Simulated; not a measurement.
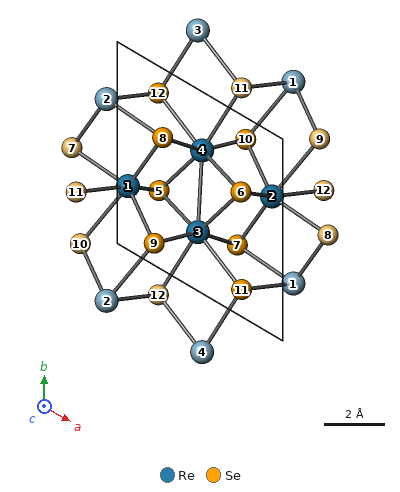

*The input geometry (ball-and-stick view of the cell of the calculation, along the c axis; neighbours outside the cell are drawn fainter; atoms are numbered from 1 in the order of the input).*

ReSe₂: geometry relaxation (part 1 of 3)

ReSe₂ (P-1, 12 atoms in the cell), computed with DFT PBE, scalar-relativistic, plane waves, PAW, no spin polarisation.

The structure derives from a Materials Project entry. Figures and captions count atoms from 1; the log counts them from 0 in places.

### Input file
```yaml
crystal:
  lattice:
    - [6.64418268, 0.0, 0.0]
    - [-3.2685763, 5.92410722, 0.0]
    - [-1.75557619, -1.23030093, 6.73389964]
  atoms:
    - { symbol: Re, position: [0.06447089, 0.31542087, 0.49157537] }
    - { symbol: Re, position: [0.93552911, 0.68457913, 0.50842463] }
    - { symbol: Re, position: [0.48719798, 0.29129632, 0.49721114] }
    - { symbol: Re, position: [0.51280202, 0.70870368, 0.50278886] }
    - { symbol: Se, position: [0.25266702, 0.38404364, 0.22109028] }
    - { symbol: Se, position: [0.74733298, 0.61595636, 0.77890972] }
    - { symbol: Se, position: [0.72564104, 0.34265556, 0.25329271] }
    - { symbol: Se, position: [0.27435896, 0.65734444, 0.74670729] }
    - { symbol: Se, position: [0.22332635, 0.10890753, 0.71205903] }
    - { symbol: Se, position: [0.77667365, 0.89109247, 0.28794097] }
    - { symbol: Se, position: [0.75173963, 0.13468918, 0.68531994] }
    - { symbol: Se, position: [0.24826037, 0.86531082, 0.31468006] }
basis:
  ecutwfc: 420
kpoints:
  mp_grid: { grid: [6, 6, 4] }
hamiltonian:
  xc: pbe
scf:
  occupations: { method: gaussian, width: 0.02 }
output:
  forces: true
  stress: true
  eigenvalues: true
  write_density: true
  write_potential: true
  elf: true
  volumetric_format: npy
relax:
  adjacent_minimum: "off"
  f_tol: 0.005
  max_steps: 80
  cell: { stress_tol: 0.05 }
```

Command:
```bash
dft run input.yaml --threads 4 --pin off --max-ram 8192MiB --backend cpu --events-out ev --progress --plain --runs-dir out
```

### Log
```
Engine: dft, x86_64-unknown-linux-gnu
Pseudopotentials: kind: paw
Pseudopotential: Re, paw, valence charge 15, recommended cutoff 420 eV (normal), Re.paw
Pseudopotential: Se, paw, valence charge 16, recommended cutoff 420 eV (normal), Se.paw
Functional definition: PBE
  parameter kappa = 0.804
  parameter beta = 0.06672455060314922
  exchange = pbe_x(kappa = kappa, mu = beta*pi^2/3)
  correlation = pbe_c(beta = beta)
Crystal: 12 atoms, lattice volume = 265.052 Å³
Basis set: ecut = 420 eV, 5181 PW (Γ), exchange–correlation on 90×96×96 points (8 copies of the dense FFT grid, shifted against one another)
Bands: 113, of which v1, the nominal top of the filled ones, is band 94 counted from 1 (93 counted from 0)
Symmetry: 2 space group operations
Space group: P-1 (ITA 2), of the structure as read, at distance tolerance 6.4e-5 Å
k-points: 76 of 144
Non-local potential: Re, projectors of the file, l = 0: 3, l = 1: 2, l = 2: 2, l = 3: 1
Non-local potential: Se, projectors of the file, l = 0: 2, l = 1: 2, l = 2: 3, l = 3: 1
PAW form: soft (Blöchl's): semilocal exchange-correlation on the pseudo side does not see the compensation charge
PAW one-centre angular grid: Re, 590 points (default); XC on 64 Gauss nodes
PAW one-centre angular grid: Se, 590 points (default); XC on 64 Gauss nodes
Initial density: superposition of atomic densities (neutral atoms: chi_scale 0, normalization atom), corrected by the library's trained network
Initial wavefunctions: pseudopotential atomic-orbital guess
Functional: x = pbe(κ = 0.804, μ = 0.2195149727645171), c = pbe(β = 0.06672455060314922)
SCF iter   1: F=—  HF=-87229.682732 eV  |F-HF|=—  |Δ(HF+E_count)|=         —  Δρ=6.21e-3  dr2=8.03e-2  ethr=1.77e-3  ⟨swp⟩=6.0  Hψ=29102  notcnv=0  defer=244
preconditioner: auto → Resta (q_TF=auto, 2.576 Å⁻¹)  ε∞=6.1  [insulator: Δε(μ)=1.162 eV  Ē_g=8.807 eV  σ=0.020 eV  W_gap=1.00  n_scr=74 (ndim 8)  ℏωp=19.9 eV  f_vac=0.143  D(μ)=0.00/eV (n_scr^D=0)  ε∞_Penn≈6.1]
SCF iter   2: F=—  HF=-87229.690404 eV  |F-HF|=—  |Δ(HF+E_count)|=   7.67e-3  Δρ=3.46e-3  dr2=2.10e-2  ethr=4.27e-5  ⟨swp⟩=2.0  Hψ=12776  notcnv=0  defer=802
SCF iter   3: F=—  HF=-87229.694226 eV  |F-HF|=—  |Δ(HF+E_count)|=   3.82e-3  Δρ=2.06e-3  dr2=8.11e-3  ethr=1.12e-5  ⟨swp⟩=2.0  Hψ=10650  notcnv=0  defer=802
SCF iter   4: F=—  HF=-87229.696596 eV  |F-HF|=—  |Δ(HF+E_count)|=   2.37e-3  Δρ=7.75e-4  dr2=3.58e-3  ethr=4.31e-6  ⟨swp⟩=2.0  Hψ=10708  notcnv=0  defer=802
SCF iter   5: F=—  HF=-87229.696335 eV  |F-HF|=—  |Δ(HF+E_count)|=   2.60e-4  Δρ=1.91e-4  dr2=8.06e-5  ethr=1.90e-6  ⟨swp⟩=2.0  Hψ=9601  notcnv=0  defer=802
SCF iter   6: F=—  HF=-87229.696330 eV  |F-HF|=—  |Δ(HF+E_count)|=   4.74e-6  Δρ=5.33e-5  dr2=1.20e-5  ethr=4.29e-8  ⟨swp⟩=2.0  Hψ=11018  notcnv=0  defer=802
SCF iter   7: F=—  HF=-87229.696336 eV  |F-HF|=—  |Δ(HF+E_count)|=   5.99e-6  Δρ=2.27e-5  dr2=2.66e-6  ethr=6.37e-9  ⟨swp⟩=2.0  Hψ=13862  notcnv=0  defer=802
SCF iter   8: F=—  HF=-87229.696338 eV  |F-HF|=—  |Δ(HF+E_count)|=   1.70e-6  Δρ=6.86e-6  dr2=2.18e-7  ethr=1.41e-9  ⟨swp⟩=2.0  Hψ=10674  notcnv=0  defer=802
SCF iter   9: F=-87229.696338 eV  HF=-87229.696338 eV  |F-HF|=3.97e-8  |Δ(HF+E_count)|=   1.31e-7  Δρ=3.45e-6  dr2=4.09e-8  ethr=5.32e-11  ⟨swp⟩=15.7  Hψ=65541  notcnv=0
SCF 1 converged in 9 iterations: F = -87229.696338 eV  dr2 = 4.09e-8
  greatest PAW one-centre occupation: 1.000 electrons in one spin orbital (limit 2), on the Se atom at site 5 (counted from 0), in its partial waves of l = 2
relax step   1: F+E_penalty+E_count = -87229.69633829 eV  Δ(F+E_penalty+E_count) = +0.000e0 eV  max|allowed force component| = 2.731e-1 eV/Å  Δτ_max = 0.0000 Å  P = +1.786 GPa  Ω = 265.052 Å³  (9 SCF iters, dr2 threshold 1.00e-7 eV, accepted)
Crystal: 12 atoms, lattice volume = 279.003 Å³
Basis set: ecut = 420 eV, 5469 PW (Γ), exchange–correlation on 90×96×96 points (8 copies of the dense FFT grid, shifted against one another)
Initial density: handed on by an earlier stage of this run
Initial wavefunctions: those handed on with the density
iter 1 solved again at ethr=2.83e-4 eV; its pass at ethr=3.10e-3 eV (dr2=5.32e-1 eV) is discarded
SCF iter   1: F=—  HF=-87229.794139 eV  |F-HF|=—  |Δ(HF+E_count)|=         —  Δρ=7.24e-3  dr2=5.28e-1  ethr=2.83e-4  ⟨swp⟩=2.1  Hψ=35587  notcnv=0
preconditioner: auto → Resta (q_TF=auto, 2.555 Å⁻¹)  ε∞=6.0  [insulator: Δε(μ)=1.064 eV  Ē_g=8.642 eV  σ=0.020 eV  W_gap=1.00  n_scr=78 (ndim 8)  ℏωp=19.4 eV  f_vac=0.181  D(μ)=0.00/eV (n_scr^D=0)  ε∞_Penn≈6.0]
SCF iter   2: F=—  HF=-87229.724644 eV  |F-HF|=—  |Δ(HF+E_count)|=   6.95e-2  Δρ=4.09e-3  dr2=5.97e-2  ethr=2.81e-4  ⟨swp⟩=2.9  Hψ=11560  notcnv=0
SCF iter   3: F=—  HF=-87229.713688 eV  |F-HF|=—  |Δ(HF+E_count)|=   1.10e-2  Δρ=1.71e-3  dr2=1.94e-2  ethr=3.17e-5  ⟨swp⟩=2.0  Hψ=12310  notcnv=0
SCF iter   4: F=—  HF=-87229.711826 eV  |F-HF|=—  |Δ(HF+E_count)|=   1.86e-3  Δρ=1.02e-3  dr2=8.26e-3  ethr=1.03e-5  ⟨swp⟩=2.0  Hψ=14904  notcnv=0
SCF iter   5: F=—  HF=-87229.710870 eV  |F-HF|=—  |Δ(HF+E_count)|=   9.57e-4  Δρ=4.20e-4  dr2=1.24e-3  ethr=4.39e-6  ⟨swp⟩=2.0  Hψ=11438  notcnv=0
SCF iter   6: F=—  HF=-87229.710981 eV  |F-HF|=—  |Δ(HF+E_count)|=   1.12e-4  Δρ=2.12e-4  dr2=3.10e-4  ethr=6.58e-7  ⟨swp⟩=2.0  Hψ=10505  notcnv=0
SCF iter   7: F=—  HF=-87229.711052 eV  |F-HF|=—  |Δ(HF+E_count)|=   7.06e-5  Δρ=7.70e-5  dr2=2.87e-5  ethr=1.65e-7  ⟨swp⟩=2.0  Hψ=10807  notcnv=0
SCF iter   8: F=—  HF=-87229.711106 eV  |F-HF|=—  |Δ(HF+E_count)|=   5.42e-5  Δρ=2.40e-5  dr2=2.58e-6  ethr=1.53e-8  ⟨swp⟩=2.0  Hψ=15428  notcnv=0
SCF iter   9: F=-87229.711111 eV  HF=-87229.711110 eV  |F-HF|=9.64e-7  |Δ(HF+E_count)|=   3.62e-6  Δρ=9.62e-6  dr2=3.77e-7  ethr=6.38e-10  ⟨swp⟩=12.1  Hψ=82658  notcnv=0
SCF 2 converged in 9 iterations: F = -87229.711111 eV  dr2 = 3.77e-7
[... from here on the iterations of each SCF are left out, up to the last one ...]
relax step   2: F+E_penalty+E_count = -87229.71111051 eV  Δ(F+E_penalty+E_count) = -1.477e-2 eV  max|allowed force component| = 2.100e-1 eV/Å  Δτ_max = 0.0648 Å  P = -1.248 GPa  Ω = 279.003 Å³  energy of the carried Pulay correction = -3.743e-3 eV  (9 SCF iters, dr2 threshold 1.20e-6 eV, accepted)
Crystal: 12 atoms, lattice volume = 277.688 Å³
Basis set: ecut = 420 eV, 5453 PW (Γ), exchange–correlation on 90×96×96 points (8 copies of the dense FFT grid, shifted against one another)
preconditioner: auto → Resta (q_TF=auto, 2.557 Å⁻¹)  ε∞=6.0  [insulator: Δε(μ)=1.164 eV  Ē_g=8.683 eV  σ=0.020 eV  W_gap=1.00  n_scr=78 (ndim 8)  ℏωp=19.4 eV  f_vac=0.179  D(μ)=0.00/eV (n_scr^D=0)  ε∞_Penn≈6.0]
SCF 3 converged in 7 iterations: F = -87229.744111 eV  dr2 = 4.17e-7
relax step   3: F+E_penalty+E_count = -87229.74411150 eV  Δ(F+E_penalty+E_count) = -3.300e-2 eV  max|allowed force component| = 5.148e-2 eV/Å  Δτ_max = 0.0169 Å  P = -0.248 GPa  Ω = 277.688 Å³  energy of the carried Pulay correction = -3.398e-3 eV  (7 SCF iters, dr2 threshold 1.20e-6 eV, accepted)
Crystal: 12 atoms, lattice volume = 284.810 Å³
Basis set: ecut = 420 eV, 5563 PW (Γ), exchange–correlation on 90×96×96 points (8 copies of the dense FFT grid, shifted against one another)
preconditioner: auto → Resta (q_TF=auto, 2.546 Å⁻¹)  ε∞=5.9  [insulator: Δε(μ)=1.143 eV  Ē_g=8.696 eV  σ=0.020 eV  W_gap=1.00  n_scr=80 (ndim 8)  ℏωp=19.2 eV  f_vac=0.203  D(μ)=0.00/eV (n_scr^D=0)  ε∞_Penn≈5.9]
SCF 4 converged in 9 iterations: F = -87229.753057 eV  dr2 = 1.65e-7
relax step   4: F+E_penalty+E_count = -87229.75305699 eV  Δ(F+E_penalty+E_count) = -8.945e-3 eV  max|allowed force component| = 3.992e-2 eV/Å  Δτ_max = 0.0489 Å  P = +0.184 GPa  Ω = 284.810 Å³  energy of the carried Pulay correction = -5.245e-3 eV  (9 SCF iters, dr2 threshold 4.39e-7 eV, accepted)
Crystal: 12 atoms, lattice volume = 287.240 Å³
Basis set: ecut = 420 eV, 5619 PW (Γ), exchange–correlation on 90×96×96 points (8 copies of the dense FFT grid, shifted against one another)
preconditioner: auto → Resta (q_TF=auto, 2.542 Å⁻¹)  ε∞=5.8  [insulator: Δε(μ)=1.179 eV  Ē_g=8.684 eV  σ=0.020 eV  W_gap=1.00  n_scr=80 (ndim 8)  ℏωp=19.1 eV  f_vac=0.206  D(μ)=0.00/eV (n_scr^D=0)  ε∞_Penn≈5.8]
SCF 5 converged in 8 iterations: F = -87229.753904 eV  dr2 = 1.16e-7
relax step   5: F+E_penalty+E_count = -87229.75390362 eV  Δ(F+E_penalty+E_count) = -8.466e-4 eV  max|allowed force component| = 3.086e-2 eV/Å  Δτ_max = 0.0214 Å  P = -0.032 GPa  Ω = 287.240 Å³  energy of the carried Pulay correction = -5.864e-3 eV  (8 SCF iters, dr2 threshold 2.03e-7 eV, accepted)
Crystal: 12 atoms, lattice volume = 288.363 Å³
Basis set: ecut = 420 eV, 5645 PW (Γ), exchange–correlation on 90×96×96 points (8 copies of the dense FFT grid, shifted against one another)
preconditioner: auto → Resta (q_TF=auto, 2.541 Å⁻¹)  ε∞=5.8  [insulator: Δε(μ)=1.184 eV  Ē_g=8.684 eV  σ=0.020 eV  W_gap=1.00  n_scr=80 (ndim 8)  ℏωp=19.1 eV  f_vac=0.209  D(μ)=0.00/eV (n_scr^D=0)  ε∞_Penn≈5.8]
SCF 6 converged in 8 iterations: F = -87229.753947 eV  dr2 = 5.11e-8
relax step   6: F+E_penalty+E_count = -87229.75394723 eV  Δ(F+E_penalty+E_count) = -4.361e-5 eV  max|allowed force component| = 3.584e-3 eV/Å  Δτ_max = 0.0076 Å  P = +0.003 GPa  Ω = 288.363 Å³  energy of the carried Pulay correction = -6.148e-3 eV  (8 SCF iters, dr2 threshold 5.95e-8 eV, accepted)
Crystal: 12 atoms, lattice volume = 288.964 Å³
Basis set: ecut = 420 eV, 5655 PW (Γ), exchange–correlation on 90×96×96 points (8 copies of the dense FFT grid, shifted against one another)
preconditioner: auto → Resta (q_TF=auto, 2.540 Å⁻¹)  ε∞=5.8  [insulator: Δε(μ)=1.186 eV  Ē_g=8.683 eV  σ=0.020 eV  W_gap=1.00  n_scr=80 (ndim 8)  ℏωp=19.0 eV  f_vac=0.211  D(μ)=0.00/eV (n_scr^D=0)  ε∞_Penn≈5.8]
SCF 7 converged in 11 iterations: F = -87229.753831 eV  dr2 = 8.14e-11
relax step   7: F+E_penalty+E_count = -87229.75383062 eV  Δ(F+E_penalty+E_count) = +1.166e-4 eV  max|allowed force component| = 2.142e-3 eV/Å  Δτ_max = 0.0043 Å  P = +0.002 GPa  Ω = 288.964 Å³  energy of the carried Pulay correction = -6.300e-3 eV  (11 SCF iters, accepted)
Basis set: ecut = 420 eV, 5655 PW (Γ), exchange–correlation on 90×96×108 points (8 copies of the dense FFT grid, shifted against one another)
Initial wavefunctions: pseudopotential atomic-orbital guess (no wavefunctions were taken with the density)
preconditioner: auto → Resta (q_TF=auto, 2.540 Å⁻¹)  ε∞=5.8  [insulator: Δε(μ)=1.189 eV  Ē_g=8.681 eV  σ=0.020 eV  W_gap=1.00  n_scr=80 (ndim 8)  ℏωp=19.0 eV  f_vac=0.211  D(μ)=0.00/eV (n_scr^D=0)  ε∞_Penn≈5.8]
SCF 8 converged in 10 iterations: F = -87229.762323 eV  dr2 = 5.37e-11
relax step   8: F+E_penalty+E_count = -87229.76232277 eV  Δ(F+E_penalty+E_count) = -8.492e-3 eV  max|allowed force component| = 2.436e-3 eV/Å  Δτ_max = 0.0000 Å  P = +0.022 GPa  Ω = 288.964 Å³  stress off target by 6.41e-2 GPa  SCF on the basis re-selected at this cell (its energy is not comparable with the rows above)  (10 SCF iters)
basis re-selected at this cell: Δ(F+E_penalty+E_count) = -8.492e-3 eV, ΔP = +0.020 GPa vs the last step (what re-selecting the basis moved, of the pressure what is left beyond the Pulay correction that the steps carried, after the strain that the cell walked since its last selection, with what the two solves' SCF thresholds leave and, on support functions, any second-order correction that the steps lacked; it is no measure of the basis error at this ecutwfc). The dense FFT grid was sized anew with the basis: this SCF ran on 45×48×54 points, the steps before it on 45×48×48, so part of this shift can come from that change (see relax.cell in the input reference). This SCF's stress stands 6.41e-2 GPa from its target on what of the cell is left free (relax.cell.stress_tol is 5.00e-2 GPa) and its largest allowed force component is 2.44e-3 eV/Å (relax.f_tol is 5.00e-3 eV/Å): not within both, so this SCF does not close the relaxation
Crystal: 12 atoms, lattice volume = 292.642 Å³
Basis set: ecut = 420 eV, 5709 PW (Γ), exchange–correlation on 90×96×108 points (8 copies of the dense FFT grid, shifted against one another)
preconditioner: auto → Resta (q_TF=auto, 2.534 Å⁻¹)  ε∞=5.8  [insulator: Δε(μ)=1.168 eV  Ē_g=8.662 eV  σ=0.020 eV  W_gap=1.00  n_scr=80 (ndim 8)  ℏωp=18.9 eV  f_vac=0.221  D(μ)=0.00/eV (n_scr^D=0)  ε∞_Penn≈5.8]
SCF 9 converged in 10 iterations: F = -87229.759551 eV  dr2 = 6.07e-9
relax step   9: F+E_penalty+E_count = -87229.75955052 eV  Δ(F+E_penalty+E_count) = +2.772e-3 eV  max|allowed force component| = 1.141e-1 eV/Å  Δτ_max = 0.0191 Å  P = -0.261 GPa  Ω = 292.642 Å³  energy of the carried Pulay correction = -9.407e-4 eV  (10 SCF iters, dr2 threshold 1.03e-8 eV, rejected (line search))
Crystal: 12 atoms, lattice volume = 290.962 Å³
Basis set: ecut = 420 eV, 5681 PW (Γ), exchange–correlation on 90×96×108 points (8 copies of the dense FFT grid, shifted against one another)
preconditioner: auto → Resta (q_TF=auto, 2.537 Å⁻¹)  ε∞=5.8  [insulator: Δε(μ)=1.199 eV  Ē_g=8.679 eV  σ=0.020 eV  W_gap=1.00  n_scr=80 (ndim 8)  ℏωp=19.0 eV  f_vac=0.216  D(μ)=0.00/eV (n_scr^D=0)  ε∞_Penn≈5.8]
SCF 10 converged in 12 iterations: F = -87229.762455 eV  dr2 = 9.86e-11
relax step  10: F+E_penalty+E_count = -87229.76245522 eV  Δ(F+E_penalty+E_count) = -1.325e-4 eV  max|allowed force component| = 9.891e-3 eV/Å  Δτ_max = 0.0117 Å  P = -0.009 GPa  Ω = 290.962 Å³  energy of the carried Pulay correction = -5.081e-4 eV  (12 SCF iters, accepted)
Crystal: 12 atoms, lattice volume = 295.616 Å³
Basis set: ecut = 420 eV, 5763 PW (Γ), exchange–correlation on 90×96×108 points (8 copies of the dense FFT grid, shifted against one another)
preconditioner: auto → Resta (q_TF=auto, 2.530 Å⁻¹)  ε∞=5.7  [insulator: Δε(μ)=1.190 eV  Ē_g=8.678 eV  σ=0.020 eV  W_gap=1.00  n_scr=82 (ndim 8)  ℏωp=18.8 eV  f_vac=0.229  D(μ)=0.00/eV (n_scr^D=0)  ε∞_Penn≈5.7]
SCF 11 converged in 11 iterations: F = -87229.761346 eV  dr2 = 3.47e-9
relax step  11: F+E_penalty+E_count = -87229.76134553 eV  Δ(F+E_penalty+E_count) = +1.110e-3 eV  max|allowed force component| = 4.631e-2 eV/Å  Δτ_max = 0.0327 Å  P = +0.099 GPa  Ω = 295.616 Å³  energy of the carried Pulay correction = -1.716e-3 eV  (11 SCF iters, dr2 threshold 6.11e-9 eV, accepted)
Crystal: 12 atoms, lattice volume = 295.864 Å³
Basis set: ecut = 420 eV, 5769 PW (Γ), exchange–correlation on 90×96×108 points (8 copies of the dense FFT grid, shifted against one another)
preconditioner: auto → Resta (q_TF=auto, 2.530 Å⁻¹)  ε∞=5.7  [insulator: Δε(μ)=1.201 eV  Ē_g=8.674 eV  σ=0.020 eV  W_gap=1.00  n_scr=82 (ndim 8)  ℏωp=18.8 eV  f_vac=0.228  D(μ)=0.00/eV (n_scr^D=0)  ε∞_Penn≈5.7]
SCF 12 converged in 6 iterations: F = -87229.761893 eV  dr2 = 7.89e-8
relax step  12: F+E_penalty+E_count = -87229.76189273 eV  Δ(F+E_penalty+E_count) = -5.472e-4 eV  max|allowed force component| = 4.102e-3 eV/Å  Δτ_max = 0.0038 Å  P = +0.002 GPa  Ω = 295.864 Å³  energy of the carried Pulay correction = -1.780e-3 eV  (6 SCF iters, dr2 threshold 1.34e-7 eV, accepted)
iter 1 solved again at ethr=1.01e-7 eV; its pass at ethr=3.10e-3 eV (dr2=1.90e-4 eV) is discarded
SCF iter   1: F=—  HF=-87229.738576 eV  |F-HF|=—  |Δ(HF+E_count)|=         —  Δρ=4.98e-4  dr2=1.95e-5  ethr=1.01e-7  ⟨swp⟩=4.1  Hψ=55807  notcnv=0
preconditioner: auto → Resta (q_TF=auto, 2.530 Å⁻¹)  ε∞=5.7  [insulator: Δε(μ)=1.201 eV  Ē_g=8.673 eV  σ=0.020 eV  W_gap=1.00  n_scr=82 (ndim 8)  ℏωp=18.8 eV  f_vac=0.228  D(μ)=0.00/eV (n_scr^D=0)  ε∞_Penn≈5.7]
SCF iter   2: F=—  HF=-87229.755703 eV  |F-HF|=—  |Δ(HF+E_count)|=   1.71e-2  Δρ=2.52e-4  dr2=5.47e-6  ethr=1.04e-8  ⟨swp⟩=3.0  Hψ=15114  notcnv=0
SCF iter   3: F=—  HF=-87229.763082 eV  |F-HF|=—  |Δ(HF+E_count)|=   7.38e-3  Δρ=6.71e-5  dr2=1.55e-6  ethr=2.91e-9  ⟨swp⟩=3.0  Hψ=14726  notcnv=0
SCF iter   4: F=—  HF=-87229.763647 eV  |F-HF|=—  |Δ(HF+E_count)|=   5.64e-4  Δρ=8.38e-6  dr2=1.89e-7  ethr=8.25e-10  ⟨swp⟩=2.0  Hψ=11461  notcnv=0
SCF iter   5: F=—  HF=-87229.763653 eV  |F-HF|=—  |Δ(HF+E_count)|=   6.33e-6  Δρ=5.52e-6  dr2=2.29e-7  ethr=1.01e-10  ⟨swp⟩=2.0  Hψ=10901  notcnv=0
SCF iter   6: F=—  HF=-87229.763653 eV  |F-HF|=—  |Δ(HF+E_count)|=   2.79e-7  Δρ=1.35e-6  dr2=1.13e-8  ethr=1.01e-10  ⟨swp⟩=2.0  Hψ=9112  notcnv=0
SCF iter   7: F=—  HF=-87229.763654 eV  |F-HF|=—  |Δ(HF+E_count)|=   5.60e-8  Δρ=4.84e-7  dr2=1.82e-9  ethr=5.99e-12  ⟨swp⟩=2.0  Hψ=11437  notcnv=0
SCF iter   8: F=—  HF=-87229.763654 eV  |F-HF|=—  |Δ(HF+E_count)|=   3.54e-9  Δρ=1.81e-7  dr2=2.98e-10  ethr=1.00e-12  ⟨swp⟩=2.0  Hψ=13908  notcnv=0
SCF iter   9: F=-87229.763654 eV  HF=-87229.763654 eV  |F-HF|=0.00e0  |Δ(HF+E_count)|=  4.07e-10  Δρ=8.26e-8  dr2=6.11e-11  ethr=1.00e-12  ⟨swp⟩=6.7  Hψ=41022  notcnv=0
SCF 13 converged in 9 iterations: F = -87229.763654 eV  dr2 = 6.11e-11
relax step  13: F+E_penalty+E_count = -87229.76365351 eV  Δ(F+E_penalty+E_count) = -1.761e-3 eV  max|allowed force component| = 4.172e-3 eV/Å  Δτ_max = 0.0000 Å  P = -0.001 GPa  Ω = 295.864 Å³  stress off target by 9.46e-3 GPa  SCF on the basis re-selected at this cell (its energy is not comparable with the rows above)  (9 SCF iters)
```

Timing: the PBE cell relaxation behind this (12 atoms in its input) needed 12 min on 4 threads of Intel Xeon Platinum 8259CL (Skylake/Cascade Lake), with a peak memory of 2.2 GiB. The host was shared, so the time is rough. The program was a development build.
